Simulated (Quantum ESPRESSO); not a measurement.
# How BaMg2P2 (P-3m1) screens a charge (Quantum ESPRESSO)

Aim: the relaxed cell of BaMg2P2 (P-3m1) and its electronic and static dielectric tensors, which screen a charged defect from its periodic copies.

Program: Quantum ESPRESSO 7.5. Level of theory: Quantum ESPRESSO plane-wave DFT, PBEsol, GBRV 1.5 PBEsol potentials. Results are calculated unless marked as measured.

## 1. The structure

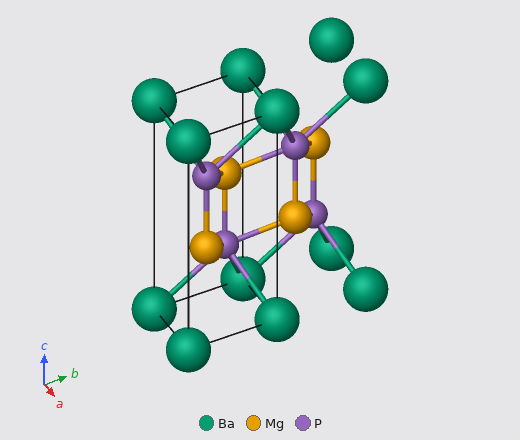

Start, viewed from a free direction; barium teal, magnesium orange, phosphorus purple. 1×2×1 cells are drawn. Bonds to atoms that aren't drawn are left out. Some periodic images of atoms are drawn too.

## 2. Relaxing cell and atoms

Linear response needs a structure at rest, so cell and atoms are relaxed first, and a last SCF run takes the basis of the final cell.

Input file pw.in:

```
&CONTROL
  calculation = 'vc-relax'
  prefix = 'pwscf'
  outdir = './tmp'
  pseudo_dir = './pseudo'
  tprnfor = .true.
  tstress = .true.
  disk_io = 'low'
  nstep = 70
  forc_conv_thr = 0.00019
  etot_conv_thr = 0.0001
/
&SYSTEM
  ibrav = 0
  A = 4.374277
  nat = 5
  ntyp = 3
  ecutwfc = 40
  ecutrho = 324
  nbnd = 24
  occupations = 'fixed'
/
&ELECTRONS
  conv_thr = 5d-09
  electron_maxstep = 100
  mixing_beta = 0.5
/
&IONS
  ion_dynamics = 'bfgs'
/
&CELL
  press_conv_thr = 0.3
/
ATOMIC_SPECIES
Ba   137.3270 ba_pbesol_v1.uspp.F.UPF
Mg    24.3050 mg_pbesol_v1.4.uspp.F.UPF
P     30.9738 p_pbesol_v1.5.uspp.F.UPF
CELL_PARAMETERS alat
   1.0000000000    0.0000000000    0.0000000000
  -0.5000000000    0.8660254026    0.0000000000
   0.0000000000    0.0000000000    1.7435305309
ATOMIC_POSITIONS alat
Ba     0.0000000000    0.0000000000    0.0000000000
Mg     0.5000000050    0.2886751313    0.6592938751
Mg    -0.0000000050    0.5773502713    1.0842366558
P      0.5000000050    0.2886751313    1.2575188324
P     -0.0000000050    0.5773502713    0.4860116985
K_POINTS automatic
7 7 4 0 0 0
```

On the command line:

```console
$ OMP_NUM_THREADS=1 mpirun -n 4 pw.x -nk 4 -in pw.in > pw.out
```

Log:

```text
[shortened: banners, details of potentials and solvers, and blank lines are left out]
     Message from routine setup:
     using ibrav=0 with symmetry is DISCOURAGED, use correct ibrav instead
     K-points division:     npool     =       4
     G-vector sticks info
     bravais-lattice index     =            0
     lattice parameter (alat)  =       8.2662  a.u.
     unit-cell volume          =     852.8558 (a.u.)^3
     number of atoms/cell      =            5
     number of atomic types    =            3
     number of electrons       =        40.00
     number of Kohn-Sham states=           24
     kinetic-energy cutoff     =      40.0000  Ry
     charge density cutoff     =     324.0000  Ry
     scf convergence threshold =      5.0E-09
     mixing beta               =       0.5000
     number of iterations used =            8  plain     mixing
     energy convergence thresh.=      1.0E-04
     force convergence thresh. =      1.9E-04
     press convergence thresh. =      3.0E-01
     Exchange-correlation= SLA  PW   PSX  PSC
                           (   1   4  10   8   0   0   0)
     nstep                     =           70
     crystal axes: (cart. coord. in units of alat)
               a(1) = (   1.000000   0.000000   0.000000 )
               a(2) = (  -0.500000   0.866025   0.000000 )
               a(3) = (   0.000000   0.000000   1.743531 )
     PseudoPot. # 1 for Ba read from file:
     ba_pbesol_v1.uspp.F.UPF
     Pseudo is Ultrasoft + core correction, Zval = 10.0
[...]
PseudoPot. # 2 for Mg read from file:
     mg_pbesol_v1.4.uspp.F.UPF
     Pseudo is Ultrasoft, Zval = 10.0
[...]
PseudoPot. # 3 for P  read from file:
     p_pbesol_v1.5.uspp.F.UPF
     Pseudo is Ultrasoft + core correction, Zval =  5.0
[...]
atomic species   valence    mass     pseudopotential
     Ba               10.00   137.32700     Ba( 1.00)
     Mg               10.00    24.30500     Mg( 1.00)
     P                 5.00    30.97380     P ( 1.00)
     12 Sym. Ops., with inversion, found
     site n.     atom                  positions (alat units)
         1        Ba     tau(   1) = (   0.0000000   0.0000000   0.0000000  )
         2        Mg     tau(   2) = (   0.5000000   0.2886751   0.6592939  )
[...]
number of k points=    28
                       cart. coord. in units 2pi/alat
        k(    1) = (   0.0000000   0.0000000   0.0000000), wk =   0.0102041
        k(    2) = (   0.0000000   0.0000000   0.1433872), wk =   0.0204082
[...]
Dense  grid:    83957 G-vectors     FFT dimensions: (  48,  48,  90)
     Smooth grid:    29171 G-vectors     FFT dimensions: (  36,  36,  60)
     starting charge      39.3854, renormalised to      40.0000
     Self-consistent Calculation
     iteration #  1     ecut=    40.00 Ry     beta= 0.50
     total energy              =    -351.59415608 Ry
     estimated scf accuracy    <       0.44808497 Ry
     iteration #  2     ecut=    40.00 Ry     beta= 0.50
[...]
c_bands:  1 eigenvalues not converged
[...]
[... 69 further cycles ...]
[...]
total energy              =    -351.71302934 Ry
     estimated scf accuracy    <          5.2E-11 Ry
     iteration # 13     ecut=    40.00 Ry     beta= 0.50
     End of self-consistent calculation
          k = 0.0000 0.0000 0.0000 (  3479 PWs)   bands (ev):
   -68.2812 -68.2792 -35.2566 -35.2471 -35.2450 -35.2450 -35.2363 -35.2363
   -20.5266  -6.1276  -5.5817  -5.5817  -3.3178  -1.9608   2.9673   5.4328
[...]
k =-0.0000-0.0000 0.1456 (  3551 PWs)   bands (ev):
   -68.2812 -68.2792 -35.2566 -35.2471 -35.2450 -35.2450 -35.2363 -35.2363
   -20.5266  -6.1446  -5.5817  -5.5817  -3.1376  -2.1881   3.2973   5.4952
[...]
[... the bands of further k-points are left out ...]
     highest occupied, lowest unoccupied level (ev):     6.2752    7.4189
!    total energy              =    -351.71302934 Ry
     estimated scf accuracy    <          8.7E-12 Ry
     The total energy is the sum of the following terms:
     one-electron contribution =    -229.87098665 Ry
     hartree contribution      =     120.07401999 Ry
     xc contribution           =     -72.74040302 Ry
     ewald contribution        =    -169.17565966 Ry
     convergence has been achieved in  13 iterations
     Forces acting on atoms (cartesian axes, Ry/au):
     atom    1 type  1   force =     0.00000000   -0.00000000    0.00000000
     atom    2 type  2   force =     0.00000000   -0.00000000   -0.00009179
[...]
Total force =     0.000207     Total SCF correction =     0.000013
          total   stress  (Ry/bohr**3)                   (kbar)     P=       -0.15
  -0.00000073   0.00000000   0.00000000           -0.11        0.00        0.00
  -0.00000000  -0.00000073   0.00000000           -0.00       -0.11        0.00
[...]
JOB DONE.
```

Wall time 4.7 min (4 MPI ranks of Intel Xeon Platinum 8259CL at 2.50GHz (Skylake/Cascade Lake), shared host); peak memory 0.95 GiB; 19 min of CPU time.

The volume goes from 126.38 to 122.76 Å³, a change of -2.9 %.

## 3. Response to a field and to displacements

After an SCF run on the relaxed cell, ph.x solves the response to a uniform field (electronic tensor, Born charges) and to each displacement at the zone centre; dynmat.x imposes the sum rule and adds the polar modes' share, which gives the static tensor.

Input file pw.in:

```
&CONTROL
  calculation = 'scf'
  prefix = 'pwscf'
  outdir = './tmp'
  pseudo_dir = './pseudo'
  tprnfor = .true.
  disk_io = 'low'
/
&SYSTEM
  ibrav = 0
  A = 4.34394412
  nat = 5
  ntyp = 3
  ecutwfc = 40
  ecutrho = 324
  nbnd = 24
  occupations = 'fixed'
/
&ELECTRONS
  conv_thr = 5d-09
  electron_maxstep = 100
  mixing_beta = 0.5
/
ATOMIC_SPECIES
Ba   137.3270 ba_pbesol_v1.uspp.F.UPF
Mg    24.3050 mg_pbesol_v1.4.uspp.F.UPF
P     30.9738 p_pbesol_v1.5.uspp.F.UPF
CELL_PARAMETERS alat
   1.0000000002    0.0000000000    0.0000000000
  -0.5000000001    0.8660254028    0.0000000000
   0.0000000000    0.0000000000    1.7293734633
ATOMIC_POSITIONS alat
Ba     0.0000000000    0.0000000000    0.0000000000
Mg     0.5000000051    0.2886751314    0.6504661883
Mg    -0.0000000050    0.5773502714    1.0789072750
P      0.5000000051    0.2886751314    1.2554811491
P     -0.0000000050    0.5773502714    0.4738923142
K_POINTS automatic
6 6 4 0 0 0
```

Input file ph.in:

```
dielectric tensors
&INPUTPH
  prefix = 'pwscf'
  outdir = './tmp'
  tr2_ph = 1d-15
  epsil = .true.
  trans = .true.
  fildyn = 'dyn'
  alpha_mix(1) = 0.5
/
0.0 0.0 0.0
```

Input file dynmat.in:

```
&INPUT
  fildyn = 'dyn'
  asr = 'crystal'
  lperm = .true.
/
```

On the command line:

```console
$ OMP_NUM_THREADS=1 mpirun -n 4 pw.x -nk 4 -in pw.in > pw.out
$ OMP_NUM_THREADS=1 mpirun -n 4 ph.x -nk 4 -in ph.in > ph.out
$ OMP_NUM_THREADS=1 dynmat.x -in dynmat.in > dynmat.out
```

Log:

```text
[shortened: banners, details of potentials and solvers, and blank lines are left out]
[banner, memory and clock lines left out]
     ./tmp/pwscf.save/
     IMPORTANT: XC functional enforced from input :
     Exchange-correlation= PBESOL
                           (   1   4  10   8   0   0   0)
     Any further DFT definition will be discarded
     Please, verify this is what you really want
     G-vector sticks info
     Number and degeneracy of irreps per q-point
       N         xq(1)         xq(2)         xq(3)   N irreps
       1   0.000000000   0.000000000   0.000000000      10
        1   1   2   2   1   1   1   2   2   2
     Calculation of q =    0.0000000   0.0000000   0.0000000
     dielectric tensors
     bravais-lattice index     =            0
     lattice parameter (alat)  =       8.2089  a.u.
     unit-cell volume          =     828.4546 (a.u.)^3
     number of atoms/cell      =            5
     number of atomic types    =            3
     kinetic-energy cut-off    =      40.0000  Ry
     charge density cut-off    =     324.0000  Ry
     convergence threshold     =      1.0E-15
     beta                      =       0.5000
     number of iterations used =            4
     Exchange-correlation= PBESOL
                           (   1   4  10   8   0   0   0)
     crystal axes: (cart. coord. in units of alat)
               a(1) = (  1.0000  0.0000  0.0000 )
               a(2) = ( -0.5000  0.8660  0.0000 )
               a(3) = (  0.0000  0.0000  1.7294 )
     Atoms inside the unit cell:
     site n.  atom      mass           positions (alat units)
        1  Ba    137.3270   tau(    1) = (    0.00000    0.00000    0.00000  )
        2  Mg     24.3050   tau(    2) = (    0.50000    0.28868    0.65047  )
        3  Mg     24.3050   tau(    3) = (   -0.00000    0.57735    1.07891  )
        4  P      30.9738   tau(    4) = (    0.50000    0.28868    1.25548  )
        5  P      30.9738   tau(    5) = (   -0.00000    0.57735    0.47389  )
     Computing dynamical matrix for
                    q = (   0.0000000   0.0000000   0.0000000 )
     13 Sym.Ops. (with q -> -q+G )
     G cutoff =  553.0335  (  81591 G-vectors)     FFT grid: ( 48, 48, 81)
     G cutoff =  273.1030  (  28233 G-vectors)  smooth grid: ( 36, 36, 60)
     number of k points=    24
                       cart. coord. in units 2pi/alat
        k(    1) = (   0.0000000   0.0000000   0.0000000), wk =   0.0138889
[... left out ...]
     PseudoPot. # 1 for Ba read from file:
     ba_pbesol_v1.uspp.F.UPF
     Pseudo is Ultrasoft + core correction, Zval = 10.0
[...]
PseudoPot. # 2 for Mg read from file:
     mg_pbesol_v1.4.uspp.F.UPF
     Pseudo is Ultrasoft, Zval = 10.0
[...]
PseudoPot. # 3 for P  read from file:
     p_pbesol_v1.5.uspp.F.UPF
     Pseudo is Ultrasoft + core correction, Zval =  5.0
[...]
Mode symmetry, D_3d (-3m)  point group:
     Electric field:
     Dielectric constant
     Born effective charges as d Force / d E
     Atomic displacements:
     There are   10 irreducible representations
     Representation     1      1 modes -  To be done
     Representation     2      1 modes -  To be done
[... left out ...]
      Ez  (        0.00000       -0.00000       -3.31059 )
           atom    5  P     Mean Z*:       -3.22078
      Ex  (       -3.17587       -0.00000        0.00000 )
      Ey  (       -0.00000       -3.17587        0.00000 )
      Ez  (        0.00000        0.00000       -3.31059 )
          Effective charges Sum: Mean:       -0.15351
             -0.22259       -0.00000        0.00000
[... left out ...]
          Effective charges (d Force / dE) in cartesian axis with asr applied:
           atom    1  Ba    Mean Z*:        2.84832
      E*x (        2.65009        0.00000       -0.00000 )
      E*y (        0.00000        2.65009        0.00000 )
      E*z (        0.00000        0.00000        3.24478 )
           atom    2  Mg    Mean Z*:        1.76591
      E*x (        1.80631       -0.00000        0.00000 )
      E*y (       -0.00000        1.80631       -0.00000 )
      E*z (        0.00000       -0.00000        1.68513 )
           atom    3  Mg    Mean Z*:        1.76591
      E*x (        1.80631       -0.00000        0.00000 )
      E*y (       -0.00000        1.80631       -0.00000 )
      E*z (        0.00000       -0.00000        1.68513 )
           atom    4  P     Mean Z*:       -3.19008
      E*x (       -3.13135        0.00000        0.00000 )
      E*y (        0.00000       -3.13135        0.00000 )
      E*z (        0.00000       -0.00000       -3.30752 )
           atom    5  P     Mean Z*:       -3.19008
      E*x (       -3.13135       -0.00000        0.00000 )
      E*y (       -0.00000       -3.13135        0.00000 )
      E*z (        0.00000       -0.00000       -3.30752 )
     Representation #   1 mode #   1
     Self-consistent Calculation
[... left out ...]
     Self-consistent Calculation
[... left out ...]
     Self-consistent Calculation
[... left out ...]
          Dielectric constant in cartesian axis
          (       9.269401364      -0.000000000       0.000000000 )
          (       0.000000000       9.269401386       0.000000000 )
          (       0.000000000       0.000000000       8.843632811 )
[... left out ...]
     freq (    1) =       0.515053 [THz] =      17.180313 [cm-1]
     freq (    2) =       0.537999 [THz] =      17.945721 [cm-1]
     freq (    3) =       0.537999 [THz] =      17.945721 [cm-1]
     freq (    4) =       3.237868 [THz] =     108.003664 [cm-1]
     freq (    5) =       3.237868 [THz] =     108.003664 [cm-1]
     freq (    6) =       4.518401 [THz] =     150.717630 [cm-1]
     freq (    7) =       4.518401 [THz] =     150.717630 [cm-1]
     freq (    8) =       4.559103 [THz] =     152.075297 [cm-1]
     freq (    9) =       7.648352 [THz] =     255.121550 [cm-1]
     freq (   10) =       8.193035 [THz] =     273.290238 [cm-1]
     freq (   11) =       8.539574 [THz] =     284.849539 [cm-1]
     freq (   12) =       8.539574 [THz] =     284.849539 [cm-1]
     freq (   13) =       8.830127 [THz] =     294.541324 [cm-1]
     freq (   14) =       8.830127 [THz] =     294.541324 [cm-1]
     freq (   15) =       9.065084 [THz] =     302.378666 [cm-1]
[... left out ...]
     freq (   1-   1) =         17.2  [cm-1]   --> A_2u L_2'       I
     freq (   2-   3) =         17.9  [cm-1]   --> E_u  L_3'       I
     freq (   4-   5) =        108.0  [cm-1]   --> E_u  L_3'       I
     freq (   6-   7) =        150.7  [cm-1]   --> E_g  L_3        R
     freq (   8-   8) =        152.1  [cm-1]   --> A_2u L_2'       I
     freq (   9-   9) =        255.1  [cm-1]   --> A_1g L_1        R
     freq (  10-  10) =        273.3  [cm-1]   --> A_1g L_1        R
     freq (  11-  12) =        284.8  [cm-1]   --> E_u  L_3'       I
     freq (  13-  14) =        294.5  [cm-1]   --> E_g  L_3        R
     freq (  15-  15) =        302.4  [cm-1]   --> A_2u L_2'       I
```

Run time: 24 min. Hardware: 4 MPI ranks; peak memory 0.71 GiB.

dynmat.x ends with

```
# mode   [cm-1]    [THz]      IR
    1     -0.00   -0.0000    0.0000
    2     -0.00   -0.0000    0.0000
    3      0.00    0.0000    0.0000
    4    105.62    3.1663    1.9019
    5    105.62    3.1663    1.9019
    6    150.72    4.5184    0.0000
    7    150.72    4.5184    0.0000
    8    151.34    4.5372    8.2434
    9    255.12    7.6484    0.0000
   10    273.29    8.1930    0.0000
   11    284.73    8.5360   20.0795
   12    284.73    8.5360   20.0795
   13    294.54    8.8301    0.0000
   14    294.54    8.8301    0.0000
   15    301.88    9.0500   15.2134

Electronic dielectric permittivity tensor (relative, adimensional)
         9.269401    0.000000    0.000000
        -0.000000    9.269401    0.000000
         0.000000    0.000000    8.843633

 ... with zone-center polar mode contributions
        16.534467   -0.000000   -0.000000
        -0.000000   16.534467    0.000000
        -0.000000    0.000000   17.996580
```

Electronic dielectric tensor:

```
9.27 0.00 0.00
0.00 9.27 0.00
0.00 0.00 8.84
```

Static dielectric tensor:

```
16.53  0.00  0.00
 0.00 16.53  0.00
 0.00  0.00 18.00
```

Optical modes at the zone centre without the long-range field (cm⁻¹): 106, 106, 151, 151, 151, 255, 273, 285, 285, 295, 295, 302.

## 4. What came out

```
electronic dielectric constant, mean              : 9.13
static dielectric constant, mean                  : 17.02
lowest optical mode                               : 106 cm⁻¹
highest optical mode without the long-range field : 302 cm⁻¹
```

In words: The electrons alone screen by 9.13 on average and the ions raise this to 17.02, so the ions give 46 % of the static constant. The static tensor is anisotropic, from 16.53 to 18.00. All optical modes are real, so the cell is stable against zone-centre distortions; other wavevectors weren't tested. A semilocal functional tends to give too large an electronic constant, the mesh wasn't converged for it, and all is harmonic and at 0 K.

[Logs are printed without paths, hosts, clocks, repeated set-up lines and the standing remarks that a program may print on its own settings, such as how far it seeks lower states.]

[Hosts, paths, dates, database ids (printed as entryN), source tags and the programs' standing remarks are cut or masked in the printed files.]
